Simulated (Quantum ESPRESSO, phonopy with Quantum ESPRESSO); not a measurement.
# PbF2 (Fluorocronite): linear response and finite displacements, part 2 of 4

Wanted: force constants of PbF2 (Fluorocronite) by two methods.

Quantum ESPRESSO 7.5; DFT LDA, scalar-relativistic, plane waves, PseudoDojo norm-conserving pseudopotentials.

So far. Step 2 (A probe with smearing): A gap of 4.3 eV opens on this mesh, so the crystal is taken as an insulator; the start stands at -4.5 GPa. Step 4 (Self-consistent run for the response): The cell stands at -0.0060 GPa, close enough for phonons. The relaxed cell has a = 5.811 Å (conventional setting).

The database entry behind the starting cell differs from later determinations by our own check (0.1 to 0.3 % short, probably kX units), so it need not match the best structure at ambient conditions.

### Step 5. Linear response on the mesh

Linear response treats each wavevector in the unit cell, with no supercell; the 2×2×2 mesh fixes the range of the force constants to be had.

File ph.in:

```
phonons
&inputph
   prefix = 'x'
   outdir = './tmp'
   fildyn = 'x.dyn'
   tr2_ph = 1.0d-18
   epsil = .true.
   ldisp = .true.
   nq1 = 2
   nq2 = 2
   nq3 = 2
/
```

Run with:

```console
> OMP_NUM_THREADS=1 mpirun -n 4 ph.x -nk 4 -in ph.in > ph.out
```

Numbers of over 12 decimals in the logs are rounded to 6 here.

Output:

```text
[banners, grids, parts of the stress and lines that vanish by symmetry left out]
[banner, memory and clock lines left out]
Program PHONON v.7.5

[...]
Exchange-correlation= PW
                           (   1   4   0   0   0   0   0)
[...]
(   3 q-points):
[...]
kinetic-energy cut-off    =      84.0000  Ry
     charge density cut-off    =     336.0000  Ry
     convergence threshold     =      1.0E-18
[...]
Exchange-correlation= PW
                           (   1   4   0   0   0   0   0)
[...]
q = (   0.0000000   0.0000000   0.0000000 )
     49 Sym.Ops. (with q -> -q+G )
     G cutoff = 1026.3313  (  34333 G-vectors)     FFT grid: ( 45, 45, 45)
     number of k points=    16
[...]
Mode symmetry, O_h (m-3m)  point group:
[...]
Dielectric constant
[...]
End of electric fields calculation
          Dielectric constant in cartesian axis
          (       3.444114306       0.000000000       0.000000000 )
          (       0.000000000       3.444114306      -0.000000000 )
          (      -0.000000000      -0.000000000       3.444114306 )
          Effective charges (d Force / dE) in cartesian axis without acoustic sum rule applied (asr)
           atom    1  Pb    Mean Z*:        3.22691
      Ex  (        3.22691       -0.00000        0.00000 )
      Ey  (       -0.00000        3.22691       -0.00000 )
      Ez  (        0.00000       -0.00000        3.22691 )
           atom    2  F     Mean Z*:       -1.61295
      Ex  (       -1.61295       -0.00000        0.00000 )
      Ey  (        0.00000       -1.61295       -0.00000 )
      Ez  (        0.00000       -0.00000       -1.61295 )
           atom    3  F     Mean Z*:       -1.61295
      Ex  (       -1.61295        0.00000        0.00000 )
      Ey  (        0.00000       -1.61295        0.00000 )
      Ez  (       -0.00000        0.00000       -1.61295 )
          Effective charges Sum: Mean:        0.00100
[...]
Effective charges (d Force / dE) in cartesian axis with asr applied:
           atom    1  Pb    Mean Z*:        3.22658
[...]
atom    2  F     Mean Z*:       -1.61329
[...]
atom    3  F     Mean Z*:       -1.61329
[...]
Representation #   1 modes #   1   2   3
[...]
End of self-consistent calculation
     Convergence has been achieved
     Representation #   2 modes #   4   5   6
[...]
End of self-consistent calculation
     Convergence has been achieved
     Representation #   3 modes #   7   8   9
[...]
End of self-consistent calculation
     Convergence has been achieved
[...]
Dielectric constant in cartesian axis
          (       3.444114306       0.000000000       0.000000000 )
          (       0.000000000       3.444114306      -0.000000000 )
          (      -0.000000000      -0.000000000       3.444114306 )
          Effective charges (d Force / dE) in cartesian axis without acoustic sum rule applied (asr)
           atom    1  Pb    Mean Z*:        3.22691
      Ex  (        3.22691       -0.00000        0.00000 )
      Ey  (       -0.00000        3.22691       -0.00000 )
      Ez  (        0.00000       -0.00000        3.22691 )
           atom    2  F     Mean Z*:       -1.61295
      Ex  (       -1.61295       -0.00000        0.00000 )
      Ey  (        0.00000       -1.61295       -0.00000 )
      Ez  (        0.00000       -0.00000       -1.61295 )
           atom    3  F     Mean Z*:       -1.61295
      Ex  (       -1.61295        0.00000        0.00000 )
      Ey  (        0.00000       -1.61295        0.00000 )
      Ez  (       -0.00000        0.00000       -1.61295 )
          Effective charges Sum: Mean:        0.00100
[...]
Effective charges (d Force / dE) in cartesian axis with asr applied:
           atom    1  Pb    Mean Z*:        3.22658
[...]
atom    2  F     Mean Z*:       -1.61329
[...]
atom    3  F     Mean Z*:       -1.61329
[...]
Effective charges (d P / du) in cartesian axis
[...]
q = (    0.000000000   0.000000000   0.000000000 )
[...]
freq (    1) =      -0.029024 [THz] =      -0.968132 [cm-1]
     freq (    2) =      -0.029024 [THz] =      -0.968132 [cm-1]
     freq (    3) =      -0.029024 [THz] =      -0.968132 [cm-1]
     freq (    4) =       3.935053 [THz] =     131.259251 [cm-1]
     freq (    5) =       3.935053 [THz] =     131.259251 [cm-1]
     freq (    6) =       3.935053 [THz] =     131.259251 [cm-1]
     freq (    7) =       7.848269 [THz] =     261.790062 [cm-1]
     freq (    8) =       7.848269 [THz] =     261.790062 [cm-1]
     freq (    9) =       7.848269 [THz] =     261.790062 [cm-1]
[...]
Mode symmetry, O_h (m-3m)  point group:
     freq (   1-   3) =         -1.0  [cm-1]   --> T_1u G_15  G_4- I
     freq (   4-   6) =        131.3  [cm-1]   --> T_1u G_15  G_4- I
     freq (   7-   9) =        261.8  [cm-1]   --> T_2g G_25' G_5+ R
[...]
Mode symmetry, D_3d (-3m)  point group:
[...]
Representation #   1 mode #   1
[...]
End of self-consistent calculation
     Convergence has been achieved
     Representation #   2 modes #   2   3
[...]
Convergence has been achieved
     Representation #   3 mode #   4
[...]
Convergence has been achieved
     Representation #   4 mode #   5
[...]
Convergence has been achieved
     Representation #   5 modes #   6   7
[...]
Convergence has been achieved
     Representation #   6 modes #   8   9
[...]
Convergence has been achieved
[...]
q = (    0.500000000  -0.500000000   0.500000000 )
[...]
freq (    1) =       1.529528 [THz] =      51.019546 [cm-1]
     freq (    2) =       1.529528 [THz] =      51.019546 [cm-1]
     freq (    3) =       3.552437 [THz] =     118.496534 [cm-1]
     freq (    4) =       4.214173 [THz] =     140.569688 [cm-1]
     freq (    5) =       4.214173 [THz] =     140.569688 [cm-1]
[...]
Mode symmetry, D_3d (-3m)  point group:
     freq (   1-   2) =         51.0  [cm-1]   --> E_u  L_3'
     freq (   3-   3) =        118.5  [cm-1]   --> A_2u L_2'
     freq (   4-   5) =        140.6  [cm-1]   --> E_u  L_3'
     freq (   6-   6) =        174.0  [cm-1]   --> A_2u L_2'
     freq (   7-   8) =        235.5  [cm-1]   --> E_g  L_3
     freq (   9-   9) =        306.5  [cm-1]   --> A_1g L_1
[...]
Mode symmetry, D_4h(4/mmm) point group:
[...]
Representation #   1 mode #   1
[...]
Convergence has been achieved
     Representation #   2 modes #   2   3
[...]
Convergence has been achieved
     Representation #   3 mode #   4
[...]
Convergence has been achieved
     Representation #   4 mode #   5
[...]
Convergence has been achieved
     Representation #   5 modes #   6   7
[...]
End of self-consistent calculation
     Convergence has been achieved
     Representation #   6 modes #   8   9
[...]
End of self-consistent calculation
     Convergence has been achieved
[...]
q = (    0.000000000  -1.000000000   0.000000000 )
[...]
freq (    2) =       1.976466 [THz] =      65.927810 [cm-1]
     freq (    3) =       4.079738 [THz] =     136.085404 [cm-1]
     freq (    4) =       4.123965 [THz] =     137.560656 [cm-1]
     freq (    5) =       4.878990 [THz] =     162.745585 [cm-1]
     freq (    6) =       4.878990 [THz] =     162.745585 [cm-1]
     freq (    7) =       5.370660 [THz] =     179.145928 [cm-1]
     freq (    8) =       5.370660 [THz] =     179.145928 [cm-1]
     freq (    9) =      10.129582 [THz] =     337.886483 [cm-1]
[...]
Mode symmetry, D_4h(4/mmm) point group:
     freq (   1-   2) =         65.9  [cm-1]   --> E_u  X_5' M_5'
     freq (   3-   3) =        136.1  [cm-1]   --> A_2u X_4' M_4'
     freq (   4-   4) =        137.6  [cm-1]   --> B_1u X_2' M_2'
     freq (   5-   6) =        162.7  [cm-1]   --> E_u  X_5' M_5'
     freq (   7-   8) =        179.1  [cm-1]   --> E_g  X_5  M_5
     freq (   9-   9) =        337.9  [cm-1]   --> A_1g X_1  M_1
```

It took 6 min on 4 MPI ranks of Intel Xeon 6975P-C (Granite Rapids), shared host.

This step gave:

```
miss of the charge sum rule                                        : 0.001010 e
largest acoustic frequency at the zone centre before the sum rule  : -0.97 cm⁻¹
highest optical zone-centre mode (no LO-TO term)                   : 261.8 cm⁻¹
lowest optical zone-centre mode                                    : 131.3 cm⁻¹
mean high-frequency dielectric constant                            : 3.444
largest Born charge in size (third of the trace)                   : 3.227 e
lowest mode on the q mesh (acoustic ones at the zone centre apart) : 51.02 cm⁻¹
```

Frequencies (cm⁻¹) at each irreducible wavevector; negative means imaginary. Frequencies by wavevector:

```
q (fractions)  star  mode 1  mode 2  mode 3  mode 4  mode 5  mode 6  mode 7  mode 8  mode 9
        0 0 0     1   -0.97   -0.97   -0.97   131.3   131.3   131.3   261.8   261.8   261.8
     0 0 -0.5     4   51.02   51.02   118.5   140.6   140.6     174   235.5   235.5   306.5
  0 -0.5 -0.5     3   65.93   65.93   136.1   137.6   162.8   162.8   179.2   179.2   337.9
```

Born charge (rows field, columns displacement), before the sum rule (e), principal values of the symmetric part by kind of site:

```
atom  atoms with these values    low  middle   high   mean
 Pb1                        1   3.23    3.23   3.23   3.23
  F2                        2  -1.61   -1.61  -1.61  -1.61
```

In full for F2:

```
-1.61  0.00  0.00
 0.00 -1.61  0.00
 0.00  0.00 -1.61
```

High-frequency dielectric tensor:

```
3.44 0.00 0.00
0.00 3.44 0.00
0.00 0.00 3.44
```

The acoustic modes at Γ come out as far as 1.0 cm⁻¹ from zero, where they should vanish, a small numerical error; the Born charges miss their sum rule by 0.0010 e, which is good.

### Step 6. Force constants in real space

The dynamical matrices of the mesh are Fourier-transformed to force constants in real space, after the long-range dipole part is taken out.

File q2r.in:

```
&input
   fildyn = 'x.dyn'
   zasr = 'crystal'
   flfrc = 'x.fc'
/
```

Run with:

```console
> q2r.x < q2r.in > q2r.out
```

Output:

```text
[banners, grids, parts of the stress and lines that vanish by symmetry left out]
[banner, memory and clock lines left out]
Program Q2R v.7.5

  reading grid info from file x.dyn0

  reading force constants from file x.dyn1
 macroscopic fields = T
   3.44411   0.00000  -0.00000
   0.00000   3.44411  -0.00000
[...]
na=            1
[...]
na=            2
[...]
na=            3
[...]
0.00000  -1.61295   0.00000
  -0.00000   0.00000  -1.61295
  Norm of the difference between old and new effective charges:    0.0010016
  alpha Ewald:    3.054557
  nqs=            1
 q=   0.00000000  0.00000000  0.00000000
  reading force constants from file x.dyn2
  alpha Ewald:    3.054557
  nqs=            4
 q=   0.50000000 -0.50000000  0.50000000
[...]
reading force constants from file x.dyn3
  alpha Ewald:    3.054557
  nqs=            3
[...]
q=  -1.00000000  0.00000000  0.00000000
 q=   0.00000000  0.00000000  1.00000000

      q-space grid ok, #points =    8

      fft-check success (sum of imaginary terms < 10^-12)
```

The job ended after 0.59 s (1 thread).

### Step 7. Dispersion

From the force constants any wavevector is cheap; points of the mesh come back as solved, but for the sum rule and, in polar crystals, the LO-TO term at Γ; the rest is interpolation.

File matdyn.in:

```
&input
   asr = 'crystal'
   flfrc = 'x.fc'
   flfrq = 'x.freq'
   flvec = 'x.modes'
   q_in_band_form = .true.
   q_in_cryst_coord = .true.
/
8
  0.0000000   0.0000000   0.0000000  12  ! GAMMA
 -0.0000000   0.5000000   0.5000000  12  ! X
 -0.0000000   0.6250000   0.3750000   1  ! U
 -0.3750000   0.3750000   0.0000000  12  ! K
  0.0000000   0.0000000   0.0000000  12  ! GAMMA
 -0.0000000   0.5000000   0.0000000  12  ! L
 -0.2500000   0.5000000   0.2500000  12  ! W
 -0.0000000   0.5000000   0.5000000   1  ! X
```

Run with:

```console
> matdyn.x -in matdyn.in > matdyn.out
```

Output:

```text
[banner, memory and clock lines left out]
Program MATDYN v.7.5

 mass for atomic type   1 not given; uses mass from file x.fc
 mass for atomic type   2 not given; uses mass from file x.fc
 Norm of the difference between old and new effective charges:    6.139e-17

 Norm of the difference between old and new force-constants:   6.15277e-06
```

Elapsed: 0.6 s, on 1 thread.

This step gave:

- lowest frequency on the path: 0 cm⁻¹

Matdyn.x, sum rule crystal. The phonon branches at the labelled points (cm⁻¹):

```
    point  branch 1  branch 2  branch 3  branch 4  branch 5  branch 6  branch 7  branch 8  branch 9
        Γ         0         0         0       131       131       262       262       262       334
        X        66        66       136       138       163       163       179       179       338
        U        64        89       118       142       174       184       186       209       300
jump to K        64        89       118       142       174       184       186       209       300
        Γ         0         0         0       131       131       262       262       262       334
        L        51        51       118       141       141       174       236       236       306
        W        69       104       104       143       175       177       177       252       271
        X        66        66       136       138       163       163       179       179       338
```

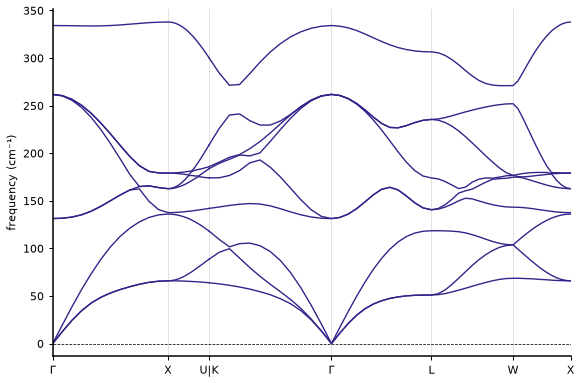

Phonon branches along the path.

All branches are real along the path.

### Step 8. Sums over the zone

Sums over the zone need many more wavevectors than were solved, so the interpolation is sampled on a dense mesh.

File matdyn.in:

```
&input
   asr = 'crystal'
   flfrc = 'x.fc'
   dos = .true.
   fldos = 'x.dos'
   nk1 = 13
   nk2 = 13
   nk3 = 13
   deltaE = 1.0
/
```

Run with:

```console
> matdyn.x -in matdyn.in > matdyn.out
```

Output:

```text
[banner, memory and clock lines left out]
Program MATDYN v.7.5

 mass for atomic type   1 not given; uses mass from file x.fc
 mass for atomic type   2 not given; uses mass from file x.fc
 Norm of the difference between old and new effective charges:    6.139e-17

 Norm of the difference between old and new force-constants:   6.15277e-06
```

Wall time 3.9 s (1 thread).

Numbers from this step:

```yaml
share_of_modes_beyond_3i_cm_minus1_on_the_dense_interpolated_mesh: 0
zero_point_energy_per_atom: 30.6 meV
heat_capacity_at_300_k: 23.47 J/(mol atoms K)
vibrational_entropy_at_300_k: 34.79 J/(mol atoms K)
```

The phonon density of states has structure finer than the step of the table below, so its rows give means over 25 cm⁻¹, whole bins alone (the curve runs from 0 to 338 cm⁻¹). Peaks (cm⁻¹: height): total 66.0: 0.0883, 116.0: 0.0640, 150.0: 0.0935, 172.0: 0.103, 230.0: 0.0625, 304.0: 0.0221; F 150.0: 0.0924, 172.0: 0.102, 230.0: 0.0623, 304.0: 0.0216; Pb 66.0: 0.0879, 116.0: 0.0609.

Tetrahedra. Table of phonon density of states by wavenumber; means over each step; values in 1/cm⁻¹/cell:

```
wavenumber (cm⁻¹)    total        F       Pb
               25  0.00185   1.8e-4  0.00166
               50   0.0377   8.0e-4   0.0369
               75   0.0371   4.4e-4   0.0367
              100   0.0223   8.9e-4   0.0214
              125   0.0214  0.00132   0.0201
              150   0.0492   0.0484   7.6e-4
              175   0.0621   0.0614   6.5e-4
              200   0.0328   0.0326   1.6e-4
              225   0.0404   0.0402   1.2e-4
              250   0.0150   0.0149   7.0e-5
              275  0.00763  0.00757   6.3e-5
              300   0.0190   0.0185   4.2e-4
              325   0.0134   0.0126   7.9e-4
```

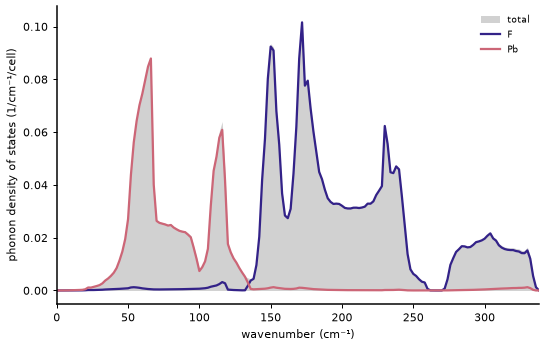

Phonon density of states, plotted against wavenumber.

Harmonic thermodynamic functions per atom, summed over the density of states scaled to three modes an atom; melting is ignored. Thermodynamic functions:

```
T (K)  F_vib (meV/atom)  S (J/mol-atom/K)  C_V (J/mol-atom/K)
    0              30.6                 0                   0
   50             29.94               4.1               7.604
  100             25.72             12.21               15.93
  200               5.7             25.57               21.86
  300            -25.84             34.79               23.47
  400            -65.61             41.64               24.09
  500            -111.7             47.05               24.39
  600            -162.8             51.51               24.56
  700            -218.2             55.31               24.66
  800            -277.3             58.61               24.73
  900            -339.6             61.52               24.77
 1000            -404.7             64.13                24.8
```

At 300 K the heat capacity has reached 94 % of the Dulong-Petit value.

### Step 9. Zone-centre analysis

A rigid shift of the crystal must cost nothing, but grids and finite bases break this; the acoustic sum rule is imposed before the matrix is diagonalised again. With Born charges the intensities follow, and the static dielectric tensor.

File dynmat.in:

```
&input
   fildyn = 'x.dyn1'
   asr = 'simple'
   fileig = 'dynmat.eig'
   lperm = .true.
/
```

Run with:

```console
> dynmat.x -in dynmat.in > dynmat.out
```

Output:

```text
[banner, memory and clock lines left out]
Program DYNMAT v.7.5

     Reading Dynamical Matrix from file x.dyn1
     ...Force constants read
     ...epsilon and Z* read
     A direction for q was not specified:TO-LO splitting will be absent

     Polarizability (A^3 units)
     multiply by 0.551054 for Clausius-Mossotti correction
         9.541510    0.000000   -0.000000
         0.000000    9.541510   -0.000000
         0.000000   -0.000000    9.541510

     IR activities are in (D/A)^2/amu units

# mode   [cm-1]    [THz]      IR
    1     -0.00   -0.0000    0.0000
    2     -0.00   -0.0000    0.0000
    3      0.00    0.0000    0.0000
    4    131.28    3.9357    7.4805
    5    131.28    3.9357    7.4805
    6    131.28    3.9357    7.4805
    7    261.80    7.8487    0.0000
    8    261.80    7.8487    0.0000
    9    261.80    7.8487    0.0000

Electronic dielectric permittivity tensor (relative, adimensional)
         3.444114    0.000000   -0.000000
         0.000000    3.444114   -0.000000
         0.000000   -0.000000    3.444114

 ... with zone-center polar mode contributions
        22.314155   -0.000000   -0.000000
         0.000000   22.314155    0.000000
        -0.000000    0.000000   22.314155

[end of the log left out, with the tail of the file of modes that dynmat.x writes under the same name]
```

The job ended after 0.57 s (1 thread).

Numbers from this step:

```
mean static dielectric constant : 22.31
```

Unit eigenvectors of the mass-weighted matrix after the sum rule; no LO-TO term. The modes at Γ (shares of kinetic energy by element, %):

```
mode  frequency (cm⁻¹)  symmetry  Pb %  F %
   1               0.0  acoustic    85   15
   2               0.0  acoustic    85   15
   3               0.0  acoustic    85   15
   4             131.3       T1u    15   85
   5             131.3       T1u    15   85
   6             131.3       T1u    15   85
   7             261.8       T2g     0  100
   8             261.8       T2g     0  100
   9             261.8       T2g     0  100
```

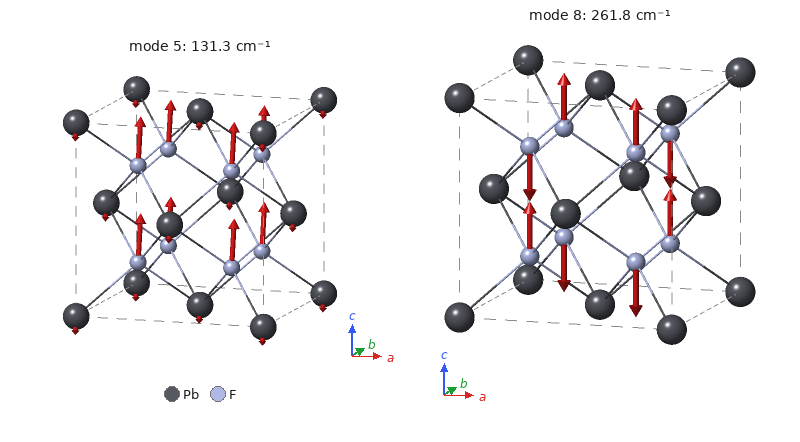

Displacement patterns of modes 5 and 8 at Γ; arrows are exaggerated. Some periodic images of atoms are drawn too.

Degenerate modes summed, no LO-TO term. Lines of the infrared spectrum (strongest = 100):

```
position (cm⁻¹)  lines merged  label  IR intensity, relative
            131             3    T1u                     100
            262             3    T2g                     0.0
```

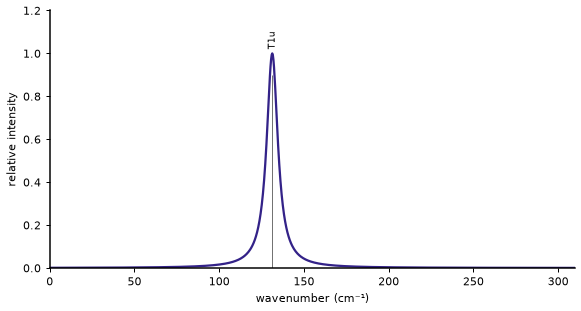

The infrared spectrum, broadened with Lorentzians of width 8 cm⁻¹; bars mark the lines.

Static dielectric tensor (ions relaxed, fixed cell):

```
22.31  0.00  0.00
 0.00 22.31  0.00
 0.00  0.00 22.31
```

The rule moves no optical mode by more than 0.1 cm⁻¹.

(Continued in part 3 of 4.)

[Host names and launcher messages were left out of these logs when they were recorded.]

[Logs are printed without paths, hosts, clocks, repeated set-up lines and the standing remarks that a program may print on its own settings, such as how far it seeks lower states.]

[Hosts, paths, dates, database ids (printed as entryN), source tags and the programs' standing remarks are cut or masked in the printed files.]
